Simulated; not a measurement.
**PbS (Fm-3m): least direct gap against volume**

The cell of PbS (Fm-3m) is scaled evenly and the response computed anew at each volume, on one mesh.

Cell: a, b, c = 4.194, 4.194, 4.194 Å (primitive vectors), 2 atoms.

Method: PBE, independent particles, k-mesh 8×8×8 with interpolation inside its cells, Gaussian parameter 0.1 eV.

Launch of the response step: `dft run input.yaml --threads 4 --pin off --max-ram 8192MiB --backend cpu --events-out ev --progress --plain --runs-dir out`. The series took 30 s in all, on 4 threads of AMD EPYC 9R14 (Zen 4), with other jobs on the host.

```tsv
V/V₀	V (Å³, primitive cell)	least direct gap (eV)
0.94	49.04	0.107
0.96	50.08	0.197
0.98	51.13	0.281
1.00	52.17	0.358
1.02	53.21	?
1.04	54.26	0.494
1.06	55.30	0.555
```

For small changes the quantity should be close to linear in ln V.

Working, on the rows shown:

| x = ln(V/V₀) | y = least direct gap |
| --- | --- |
| -0.0618754 | 0.107 |
| -0.040822 | 0.197 |
| -0.0202027 | 0.281 |
| 0 | 0.358 |
| 0.0392207 | 0.494 |
| 0.0582689 | 0.555 |

Means: x̄ = -0.0042351, ȳ = 0.332. Σ(x − x̄)(y − ȳ) = 0.03981, Σ(x − x̄)² = 0.01073. Slope = 0.03981 / 0.01073 = 3.711; intercept = ȳ − slope · x̄ = 0.34771. The line misses the rows shown by at most 0.011 eV.

**Question.** What does the fit predict for the withheld row, and how well does it do?

**Answer.** At x = 0.019803 the line gives y = 0.42119 eV. The run gave 0.429 eV, so the interpolation is off by 0.0078 eV, 1.7 % of the range in the table.

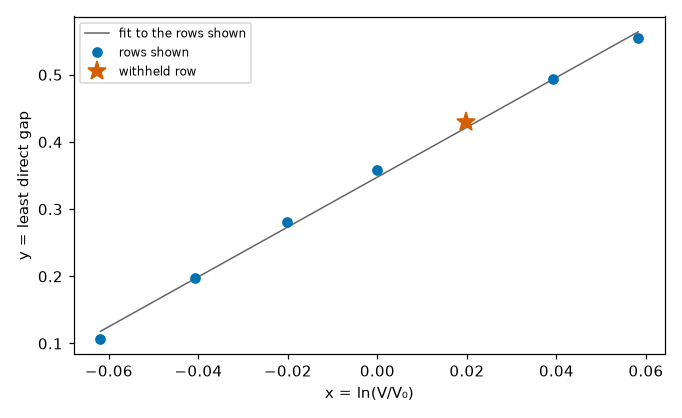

Between the rows on either side of x = 0 the slope is (0.429 − 0.281) / (0.019803 − (-0.020203)) = 3.7. That is a volume deformation potential of 3.7 eV: the least direct gap on this mesh narrows by 37 meV for each per cent of compression. The cell comes from an older database entry, whose edges can be off by a per cent or so. Spin-orbit coupling is left out.

[Logs are printed without paths, hosts, clocks, repeated set-up lines and the standing remarks that a program may print on its own settings, such as how far it seeks lower states.]
